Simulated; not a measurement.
# NH4Br (P-43m): converging the G0W0 gap

Aim: see how the G0W0 gap of NH4Br (P-43m) on PBE moves with empty bands and screening cutoff, and what each rung costs.

Method: G0W0 on PBE, plane waves, PAW.

## 1. Set-up

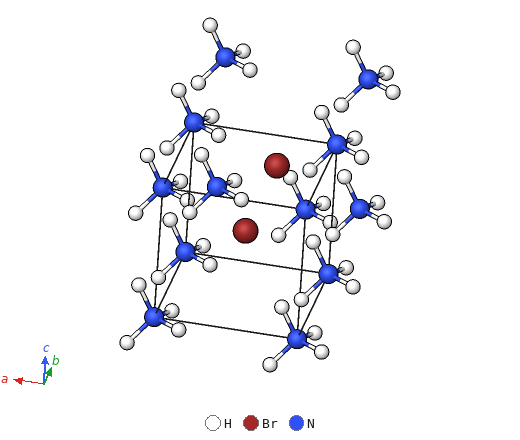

Start, viewed from a free direction; hydrogen white, bromine red, nitrogen blue. 1×2×1 cells are drawn. Some periodic images of atoms are drawn too.

Structure file:

```
H Br N
1.0
     4.00000    0.00000    0.00000
     0.00000    4.00000    0.00000
     0.00000    0.00000    4.00000
H Br N
4 1 1
Direct
  0.14800 0.14800 0.14800
  0.14800 0.85200 0.85200
  0.85200 0.85200 0.14800
  0.85200 0.14800 0.85200
  0.50000 0.50000 0.50000
  0.00000 0.00000 0.00000
```

The cell and positions come from the Crystallography Open Database and are kept as given unless a step says otherwise. The default PAW set here is soft_2. Its files were made with PBE.

## 2. 145 empty bands, screening to 100 eV

Now the one-shot GW correction: screening in the RPA, then the self-energy of the levels asked for.

Contents of input.yaml:

```yaml
crystal:
  lattice:
    - [4.0, 0.0, 0.0]
    - [0.0, 4.0, 0.0]
    - [0.0, 0.0, 4.0]
  atoms:
    - { symbol: H, position: [0.148, 0.148, 0.148] }
    - { symbol: H, position: [0.148, 0.852, 0.852] }
    - { symbol: H, position: [0.852, 0.852, 0.148] }
    - { symbol: H, position: [0.852, 0.148, 0.852] }
    - { symbol: Br, position: [0.5, 0.5, 0.5] }
    - { symbol: "N", position: [0.0, 0.0, 0.0] }
kpoints:
  mp_grid: { grid: [4, 4, 4] }
hamiltonian:
  xc: pbe
scf:
  occupations: { method: fixed }
gw:
  n_empty_bands: 145
  ecut_chi: 100.0
  qp_bands: [v2, c2]
  qp_kpoints: band_edges
  screening: { model: contour_deformation }
```

The run is started by

```console
$ dft run input.yaml --threads 3 --pin off --max-ram 64512MiB --backend cuda --events-out ev --progress --plain --runs-dir out --devices 1 --max-vram 24GiB  # rebuilt from the run's record
```

Numbers of over 12 decimals in the logs are rounded to 6 here.

Log:

```text
GPUs: using 1 of 1 available (devices: 1).
Engine: dft, x86_64-unknown-linux-gnu
Pseudopotentials: kind: paw
Pseudopotential: H, paw, valence charge 1, recommended cutoff 420 eV (normal), H.paw
Pseudopotential: Br, paw, valence charge 7, recommended cutoff 420 eV (normal), Br.paw
Pseudopotential: N, paw, valence charge 5, recommended cutoff 420 eV (normal), N.paw
Functional definition: PBE
  parameter kappa = 0.804
  parameter beta = 0.066725
  exchange = pbe_x(kappa = kappa, mu = beta*pi^2/3)
  correlation = pbe_c(beta = beta)
device memory: the entry about to start is reckoned to put 0.5 GiB on a device that reports 65.0 GiB free (of which the cap on the GPU budget leaves the run 24.0 GiB)
GPU FFT provider: cuFFT
GPU libraries: cuBLAS 13.8.2, cuFFT 12.4.0, cuSOLVER 12.3.4
Crystal: 6 atoms, lattice volume = 64.000 Å³
Basis set: ecut = 420 eV, 1237 PW (Γ)
Bands: 14, of which v1, the nominal top of the filled ones, is band 8 counted from 1 (7 counted from 0)
Symmetry: 24 space group operations
Space group: P-43m (ITA 215), of the structure as read, at distance tolerance 4.0e-5 Å
k-points: 10 of 64 (time reversal used)
Non-local potential: H, projectors of the file, l = 0: 2, l = 1: 1
Non-local potential: Br, projectors of the file, l = 0: 2, l = 1: 2, l = 2: 2
Non-local potential: N, projectors of the file, l = 0: 2, l = 1: 2, l = 2: 1
PAW form: soft (Blöchl's): semilocal exchange-correlation on the pseudo side does not see the compensation charge
PAW one-centre angular grid: H, 110 points (default); XC on 64 Gauss nodes
PAW one-centre angular grid: Br, 110 points (default); XC on 64 Gauss nodes
PAW one-centre angular grid: N, 110 points (default); XC on 64 Gauss nodes
Initial density: superposition of atomic densities (neutral atoms: chi_scale 0, normalization atom), corrected by the library's trained network
Initial wavefunctions: pseudopotential atomic-orbital guess
GPU buffer pool allocated for 19683 grid points (all kernels)
GPU transforms: local potential and band sums: pruned to the plane-wave sphere, on 27×27×27
Functional: x = pbe(κ = 0.804, μ = 0.219515), c = pbe(β = 0.066725)
SCF iter   1: F=—  HF=-3233.831638 eV  |F-HF|=—  |Δ(HF+E_count)|=         —  Δρ=6.39e-4  dr2=1.39e-4  ethr=1.77e-3  ⟨swp⟩=5.8  Hψ=722  notcnv=0  defer=33
preconditioner: auto → none  [insulator: Δε(μ)=4.218 eV  Ē_g=15.589 eV  n_scr=6 (ndim 8)  ℏωp=18.6 eV  f_vac=0.000  ε∞_Penn≈2.4]
SCF iter   2: F=—  HF=-3233.830012 eV  |F-HF|=—  |Δ(HF+E_count)|=   1.63e-3  Δρ=3.01e-4  dr2=2.86e-5  ethr=8.71e-7  ⟨swp⟩=3.6  Hψ=373  notcnv=0  defer=38
SCF iter   3: F=—  HF=-3233.829226 eV  |F-HF|=—  |Δ(HF+E_count)|=   7.85e-4  Δρ=1.64e-4  dr2=1.52e-5  ethr=1.79e-7  ⟨swp⟩=2.0  Hψ=233  notcnv=0  defer=37
SCF iter   4: F=—  HF=-3233.829216 eV  |F-HF|=—  |Δ(HF+E_count)|=   1.03e-5  Δρ=3.87e-5  dr2=5.64e-7  ethr=9.50e-8  ⟨swp⟩=2.1  Hψ=202  notcnv=0  defer=37
iter 5 did not close the SCF: its close was put off for the readings that it lacked (scf_convergence_deferred on its scf_iter line)
SCF iter   5: F=-3233.829217 eV  HF=-3233.829217 eV  |F-HF|=9.55e-10  |Δ(HF+E_count)|=   4.52e-7  Δρ=9.87e-6  dr2=3.31e-8  ethr=3.52e-9  ⟨swp⟩=2.0  Hψ=202  notcnv=0  defer=37
SCF iter   6: F=-3233.829217 eV  HF=-3233.829217 eV  |F-HF|=5.95e-9  |Δ(HF+E_count)|=   9.59e-9  Δρ=3.31e-6  dr2=8.95e-9  ethr=2.07e-10  ⟨swp⟩=7.0  Hψ=767  notcnv=0
SCF 1 converged in 6 iterations: F = -3233.829217 eV  dr2 = 8.95e-9
  greatest PAW one-centre occupation: 0.914 electrons in one spin orbital (limit 2), on the Br atom at site 4 (counted from 0), in its partial waves of l = 0
device memory: the entry about to start is reckoned to put 0.5 GiB on a device that reports 65.0 GiB free (of which the cap on the GPU budget leaves the run 24.0 GiB)
NSCF: frozen V_eff on 10 k-points, pencils in batches of 32, up to order 56
the band table was solved once the SCF had ended and its energy, with any forces and stress, was formed, with the checks that follow a solve (915 applications of the Hamiltonian). They found nothing against the state; the energy, forces and stress were not computed again (output.eigenvalues in the input reference)
device memory: the entry about to start is reckoned to put 2.7 GiB on a device that reports 65.0 GiB free (of which the cap on the GPU budget leaves the run 24.0 GiB)
NSCF: frozen V_eff on 10 k-points
G₀W₀ screening: q 1/10
[... further progress lines ...]
SCF converged after 6 iterations
Free energy (F): -3233.829217 eV
Harris-Foulkes:  -3233.829217 eV  (|F-HF|=5.95e-9)
Internal energy: -3233.829217 eV  (E = F + TS)
E sigma→0 (E₀):  -3233.829217 eV
Fermi energy:    1.175574 eV
--- Per-component energies (eV) ---
  E_band       = -94.667135
  E_kinetic    = 321.916076
  E_local      = -642.425599  (includes V_loc(G=0)·N_el)
  E_nonlocal   = 123.270686
  E_hartree    = 181.463719
  E_xc         = -360.086516
  E_vxc        = -225.667008  (∫ρ·V_xc dr)
  E_paw        = -2377.196504  (= ΣΔE_a)
  E_vpaw       = -34.682673  (= ΣTr[D̂ρ^β])
  E_aug_tail   = -0.004878  (compensation charges beyond the density's cutoff)
  E_ewald      = -480.766200
  E_smearing   = -0.000000  (= −TS)
  E_closure    = 0.000000  (closes the sum)
  Σ components = -3233.829217   (vs F -3233.829217, Δ=0.00e0)
--- Band table (eV; the first three rows and the last of 10) ---
  k-point 0: bands = [... 4 lower, -6.5343, 1.0904, 1.0904, 1.0904, 5.3963, 8.1410, 8.1410, 10.9336, ... 2 higher]
  k-point 1: bands = [... 4 lower, -6.4962, 0.0676, 1.0309, 1.0309, 6.6532, 8.7089, 9.3366, 10.7392, ... 2 higher]
  k-point 2: bands = [... 4 lower, -6.4563, -0.6876, 0.9680, 0.9680, 8.2439, 9.3505, 10.1664, 10.6899, ... 2 higher]
  k-point 9: bands = [... 4 lower, -6.7497, -0.2638, -0.2638, -0.2638, 9.0492, 9.0492, 9.0492, 11.3794, ... 2 higher]
--- G₀W₀: contour deformation, 6 samples at zero and on the imaginary axis and 2 off it, 64 q-points, 145 empty bands' worth ---
  eigenvalues of the whole cell's RPA ε∞ on this k-mesh (on a slab, of 1 + 4πα/V) = 2.9192, 2.9192, 2.9192; static W/v taken at q = 0 is 0.342557
  bands read: the sum over 153 bands ends inside a degenerate multiplet in 3 slots, whose members it reads at an even weight; the widest, k=9: bands 153 to 155 (counted from 1) at 1/3 each
  gw.qp_kpoints: band_edges: 7 of 10 stored k-points solved, in 1 pass; an edge of the gap read off the rows below is read off those points alone
    valence top: of the k-points left out ik 7 came nearest to being solved in a further pass, in band 8 (counted from 1, as in the quasiparticle table): it holds the edge there only if its correction is more favourable than any solved in that band by at least 0.582 eV; those differ by 0.177 eV
    conduction bottom: of the k-points left out ik 8 came nearest to being solved in a further pass, in band 9 (counted from 1, as in the quasiparticle table): it holds the edge there only if its correction is more favourable than any solved in that band by at least 2.264 eV; those differ by 0.275 eV
    ik  band        ε_KS         Σx   Σc(E_QP)       V_xc       Z   E_QP_lin       E_QP  E_QP is
     0     7      1.0904   -19.6594     2.2682   -15.9152  0.8003    -0.4111    -0.3855  root
     0     8      1.0904   -19.6594     2.2682   -15.9152  0.8003    -0.4111    -0.3855  root
     0     9      5.3963    -6.3278    -3.4350   -10.5658  0.8429     6.2044     6.1993  root
     0    10      8.1410    -3.2194    -3.4450    -7.1821  0.8484     8.6609     8.6586  root
     1     7      1.0309   -19.4920     2.2705   -15.7321  0.7998    -0.4848    -0.4584  root
     1     8      1.0309   -19.4920     2.2705   -15.7321  0.7998    -0.4848    -0.4584  root
     1     9      6.6532    -6.8496    -3.5394   -11.2906  0.8362     7.5617     7.5547  root
     1    10      8.7089    -3.1825    -3.5180    -7.2370  0.8460     9.2478     9.2453  root
     2     7      0.9680   -19.3120     2.2720   -15.5374  0.7994    -0.5618    -0.5346  root
     2     8      0.9680   -19.3120     2.2720   -15.5374  0.7994    -0.5618    -0.5346  root
     2     9      8.2439    -6.0030    -3.7319   -10.7372  0.8324     9.2562     9.2462  root
     2    10      9.3505    -7.7376    -4.1096   -12.9653  0.8118    10.4855    10.4686  root
     3     7      0.5232   -19.1066     2.3798   -15.1850  0.7974    -1.0489    -1.0185  root
     3     8      1.0537   -19.4894     2.2656   -15.7333  0.7998    -0.4633    -0.4369  root
     3     9      7.2072    -6.5404    -3.6275   -11.1139  0.8347     8.1614     8.1532  root
     3    10      8.9055    -4.5368    -3.6834    -8.9927  0.8364     9.6839     9.6780  root
     4     7      0.4926   -19.0307     2.3861   -15.0943  0.7968    -1.0888    -1.0577  root
     4     8      1.0733   -19.4768     2.2600   -15.7245  0.7998    -0.4454    -0.4189  root
     4     9      7.8936    -5.7082    -3.6810   -10.2756  0.8338     8.7876     8.7800  root
     4    10      8.1108    -5.4225    -3.7125   -10.1367  0.8365     9.1220     9.1125  root
     5     7      0.1186   -18.9966     2.5082   -14.9013  0.7942    -1.5028    -1.4685  root
     5     8      1.1756   -19.6466     2.2507   -15.9113  0.8002    -0.3348    -0.3090  root
     5     9      6.8338    -4.9522    -3.5111    -9.2367  0.8419     7.6123     7.6072  root
     5    10      7.7529    -5.0945    -3.6502    -9.7185  0.8403     8.7352     8.7266  root
     9     7     -0.2638   -18.0944     2.5431   -13.8984  0.7904    -1.9577    -1.9167  root
     9     8     -0.2638   -18.0944     2.5431   -13.8984  0.7904    -1.9577    -1.9167  root
     9     9      9.0492    -5.5747    -3.7938   -10.4173  0.8287    10.1095    10.0980  root
     9    10      9.0492    -5.5747    -3.7938   -10.4173  0.8287    10.1095    10.0980  root
```

Run time: 9.9 s. Hardware: 1 × NVIDIA H100 80GB HBM3 (shared by 3 runs) with 3 threads of AMD EPYC 7R13 (Zen 3), shared host; peak memory 1.1 GiB.

This step gave:

```yaml
bands_summed: 153
rpa_eps_infinity_on_this_mesh_eigenvalues: 2.919, 2.919, 2.919
plane_waves_in_the_screening_matrix: 147
q_points_in_the_mesh: 64
g0w0_gap_on_the_mesh: 6.508 eV
k_of_the_valence_top: 0, -0.5, -0.5
k_of_the_conduction_bottom: 0, 0, 0
starting_gap_on_the_mesh: 4.221 eV
z_at_the_valence_top: 0.8002
z_at_the_conduction_bottom: 0.8429
least_direct_g0w0_gap_on_the_computed_points: 6.585 eV
```

The gap on the mesh goes from 4.22 eV to 6.51 eV, a correction of +2.29 eV. Between the two edge states, bare exchange in place of the xc potential would open the gap by 7.97 eV, and correlation takes back 5.69 eV.

## 3. 411 empty bands, screening to 200 eV

Bands and screening cutoff are moved together, since each hides the error of the other.

Changes to input.yaml since step 2:

```diff
@@ -19,4 +19,4 @@
 gw:
-  n_empty_bands: 145
-  ecut_chi: 100.0
+  n_empty_bands: 411
+  ecut_chi: 200.0
   qp_bands: [v2, c2]
```

Log:

```text
GPUs: using 1 of 1 available (devices: 1).
[...]
GPU FFT provider: cuFFT
GPU libraries: cuBLAS 13.8.2, cuFFT 12.4.0, cuSOLVER 12.3.4
Crystal: 6 atoms, lattice volume = 64.000 Å³
Basis set: ecut = 420 eV, 1237 PW (Γ)
Bands: 14, of which v1, the nominal top of the filled ones, is band 8 counted from 1 (7 counted from 0)
[... 1 set-up line as in the run before ...]
[...]
k-points: 10 of 64 (time reversal used)
[...]
GPU buffer pool allocated for 19683 grid points (all kernels)
[...]
SCF iter   1: F=—  HF=-3233.831638 eV  |F-HF|=—  |Δ(HF+E_count)|=         —  Δρ=6.39e-4  dr2=1.39e-4  ethr=1.77e-3  ⟨swp⟩=5.8  Hψ=722  notcnv=0  defer=33
[...]
SCF iter   6: F=-3233.829217 eV  HF=-3233.829217 eV  |F-HF|=5.95e-9  |Δ(HF+E_count)|=   9.59e-9  Δρ=3.31e-6  dr2=8.95e-9  ethr=2.07e-10  ⟨swp⟩=7.0  Hψ=767  notcnv=0
SCF 1 converged in 6 iterations: F = -3233.829217 eV  dr2 = 8.95e-9
[...]
NSCF: frozen V_eff on 10 k-points, pencils in batches of 32, up to order 56
[...]
NSCF: frozen V_eff on 10 k-points
G₀W₀ screening: q 1/10
[... further progress lines ...]
SCF converged after 6 iterations
Free energy (F): -3233.829217 eV
[...]
Internal energy: -3233.829217 eV  (E = F + TS)
E sigma→0 (E₀):  -3233.829217 eV
Fermi energy:    1.175574 eV
[...]
--- Band table (eV; the first three rows and the last of 10) ---
  k-point 0: bands = [... 4 lower, -6.5343, 1.0904, 1.0904, 1.0904, 5.3963, 8.1410, 8.1410, 10.9336, ... 2 higher]
  k-point 1: bands = [... 4 lower, -6.4962, 0.0676, 1.0309, 1.0309, 6.6532, 8.7089, 9.3366, 10.7392, ... 2 higher]
  k-point 2: bands = [... 4 lower, -6.4563, -0.6876, 0.9680, 0.9680, 8.2439, 9.3505, 10.1664, 10.6899, ... 2 higher]
  k-point 9: bands = [... 4 lower, -6.7497, -0.2638, -0.2638, -0.2638, 9.0492, 9.0492, 9.0492, 11.3794, ... 2 higher]
[...]
0     7      1.0904   -19.6594     1.9865   -15.9152  0.7986    -0.7048    -0.6673  root
     0     8      1.0904   -19.6594     1.9865   -15.9152  0.7986    -0.7048    -0.6673  root
     0     9      5.3963    -6.3278    -3.5543   -10.5658  0.8416     6.0836     6.0800  root
     0    10      8.1410    -3.2194    -3.4966    -7.1821  0.8484     8.6089     8.6070  root
     1     7      1.0309   -19.4920     1.9958   -15.7321  0.7982    -0.7715    -0.7332  root
     1     8      1.0309   -19.4920     1.9958   -15.7321  0.7982    -0.7715    -0.7332  root
     1     9      6.6532    -6.8496    -3.6916   -11.2906  0.8348     7.4073     7.4025  root
     1    10      8.7089    -3.1825    -3.5713    -7.2370  0.8460     9.1941     9.1920  root
[...]
9     7     -0.2638   -18.0944     2.3277   -13.8984  0.7892    -2.1862    -2.1321  root
     9     8     -0.2638   -18.0944     2.3277   -13.8984  0.7892    -2.1862    -2.1321  root
     9     9      9.0492    -5.5747    -3.9508   -10.4173  0.8275     9.9492     9.9410  root
     9    10      9.0492    -5.5747    -3.9508   -10.4173  0.8275     9.9492     9.9410  root
```

Run time: 16 s. Hardware: 1 × NVIDIA H100 80GB HBM3 (shared by 3 runs) with 3 threads; peak memory 1.4 GiB.

This step gave:

```yaml
bands_summed: 419
rpa_eps_infinity_on_this_mesh_eigenvalues: 2.906, 2.906, 2.906
plane_waves_in_the_screening_matrix: 437
q_points_in_the_mesh: 64
g0w0_gap_on_the_mesh: 6.667 eV
k_of_the_valence_top: 0, -0.5, -0.5
k_of_the_conduction_bottom: 0, 0, 0
starting_gap_on_the_mesh: 4.221 eV
z_at_the_valence_top: 0.7985
z_at_the_conduction_bottom: 0.8416
least_direct_g0w0_gap_on_the_computed_points: 6.747 eV
```

Against the run with 4×4×4 mesh, 145 empty bands, screening to 100 eV, the gap moves by +0.16 eV.

## 4. Changing the frequency model: 4×4×4 mesh, 411 empty bands, screening to 200 eV, plasmon pole

A plasmon pole stands in for the full frequency dependence of the screening; this run shows what that costs in accuracy.

Changes to input.yaml since step 3:

```diff
@@ -23,2 +23,2 @@
   qp_kpoints: band_edges
-  screening: { model: contour_deformation }
+  screening: { model: godby_needs }
```

Log:

```text
GPUs: using 1 of 1 available (devices: 1).
[...]
GPU FFT provider: cuFFT
GPU libraries: cuBLAS 13.8.2, cuFFT 12.4.0, cuSOLVER 12.3.4
Crystal: 6 atoms, lattice volume = 64.000 Å³
Basis set: ecut = 420 eV, 1237 PW (Γ)
Bands: 14, of which v1, the nominal top of the filled ones, is band 8 counted from 1 (7 counted from 0)
[... 1 set-up line as in the run before ...]
[...]
k-points: 10 of 64 (time reversal used)
[...]
1    10      8.7089    -3.1825    -3.5331    -7.2370  0.8527     9.2318     9.2302  root
[...]
9     7     -0.2638   -18.0944     2.3395   -13.8984  0.8051    -2.1473    -2.1203  root
     9     8     -0.2638   -18.0944     2.3395   -13.8984  0.8051    -2.1473    -2.1203  root
     9     9      9.0492    -5.5747    -3.8780   -10.4173  0.8364    10.0197    10.0138  root
     9    10      9.0492    -5.5747    -3.8780   -10.4173  0.8364    10.0197    10.0138  root
[key lines of the parts left out:]
SCF converged after 6 iterations
Free energy (F): -3233.829217 eV
Fermi energy:    1.175574 eV
```

Run time: 8 s. Hardware: 1 × NVIDIA H100 80GB HBM3 (shared by 3 runs) with 3 threads; peak memory 1.9 GiB.

Numbers from this step:

| Quantity | Value |
| --- | --- |
| bands summed | 419 |
| plasmon-pole fit frequency | 18.57 eV |
| RPA ε∞ on this mesh (eigenvalues) | 2.906, 2.906, 2.906 |
| plane waves in the screening matrix | 437 |
| G0W0 gap on the mesh | 6.653 eV |
| k of the valence top | 0, -0.5, -0.5 |
| k of the conduction bottom | 0, 0, 0 |
| starting gap on the mesh | 4.221 eV |
| least direct G0W0 gap on the computed points | 6.731 eV |

Against the run with 4×4×4 mesh, 411 empty bands, screening to 200 eV, the gap moves by −0.014 eV.

## 5. Convergence and cost

Times are wall times on 1 × NVIDIA H100 80GB HBM3 (shared by 3 runs) with 3 threads of AMD EPYC 7R13 (Zen 3), shared host, good to a factor of about two.

```
 mesh        files            frequency  bands summed  cutoff (eV)  start (eV)  G0W0 (eV)   time  host memory (GiB)
4×4×4  default PAW  contour deformation           153          100       4.221      6.508  9.9 s                1.1
4×4×4  default PAW  contour deformation           419          200       4.221      6.667   16 s                1.4
4×4×4  default PAW         plasmon pole           419          200       4.221      6.653    8 s                1.9
```

The parts of the quasiparticle energy at the two band edges (eV; QP = start + Σx + Σc − Vxc):

| run | edge | start | Σx | Σc | Vxc | Z | QP |
| --- | --- | --- | --- | --- | --- | --- | --- |
| 153 bands | valence top | 1.18 | -19.65 | 2.25 | -15.91 | 0.80 | -0.31 |
| 153 bands | conduction bottom | 5.40 | -6.33 | -3.44 | -10.57 | 0.84 | 6.20 |
| 419 bands | valence top | 1.18 | -19.65 | 1.97 | -15.91 | 0.80 | -0.59 |
| 419 bands | conduction bottom | 5.40 | -6.33 | -3.55 | -10.57 | 0.84 | 6.08 |

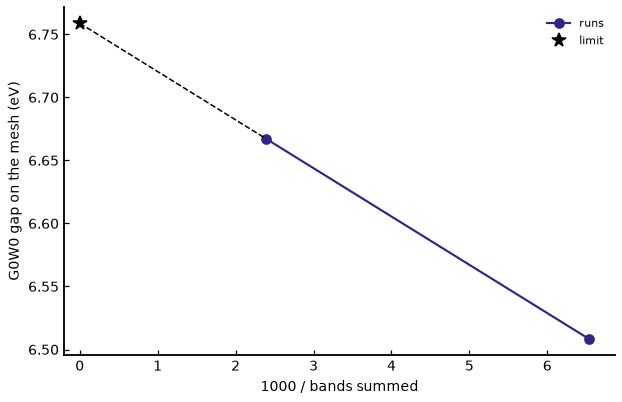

The gap against one over the number of bands; the dashed line carries the two highest rungs to the limit.

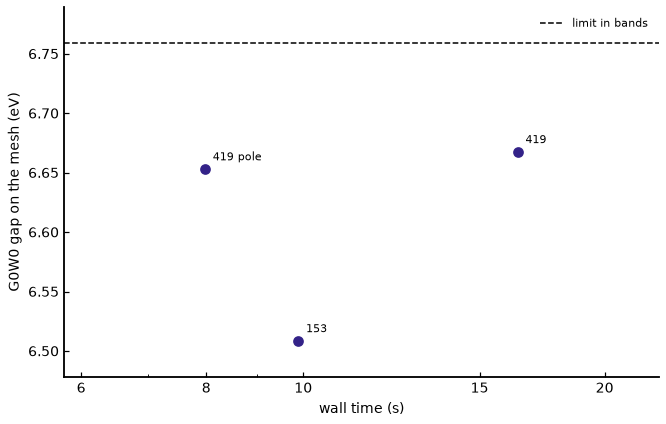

Result against wall time.

## 6. What came out

```json
{
 "153 bands, 100 eV": "6.508 eV",
 "419 bands, 200 eV": "6.667 eV",
 "estimated limit in bands and cutoff": "6.76 eV",
 "mesh and start": "4×4×4, PBE"
}
```

**Reading.** A line in one over the bands through the two rungs gives 6.76 eV, +0.09 eV from the top rung; with two points alone it is an unchecked estimate. The rungs stand 0.25 eV (153 bands) and 0.09 eV (419 bands) from it. From 153 to 419 bands the gap moves by +0.16 eV. Σc changes by −0.28 eV at the valence top and −0.12 eV at the conduction bottom, so the valence edge carries most of the change. The plasmon-pole model gives −0.01 eV against contour deformation, 1 % of the correction. The 4×4×4 mesh is coarse for this cell (its supercell is 16 Å along the shortest edge). The RPA ε∞ on it, from the PBE start, is 2.91; such meshes misread the long-range screening, most where the gap is narrow. The many-body steps are scalar-relativistic: spin-orbit coupling is not in them.

[Paths, hosts, dates, memory and timing lines, banners, echoed tables and standing remarks are left out of the program output.]

[Logs are printed without paths, hosts, clocks, repeated set-up lines and the standing remarks that a program may print on its own settings, such as how far it seeks lower states.]

[Runs of the session that timed out or met a known fault of the program may be left out.]

[Cells called generated may have been cut or substituted from an entry of the Crystallography Open Database or the Materials Project.]

[Hosts, paths, dates, database ids (printed as entryN), source tags and the programs' standing remarks are cut or masked in the printed files.]
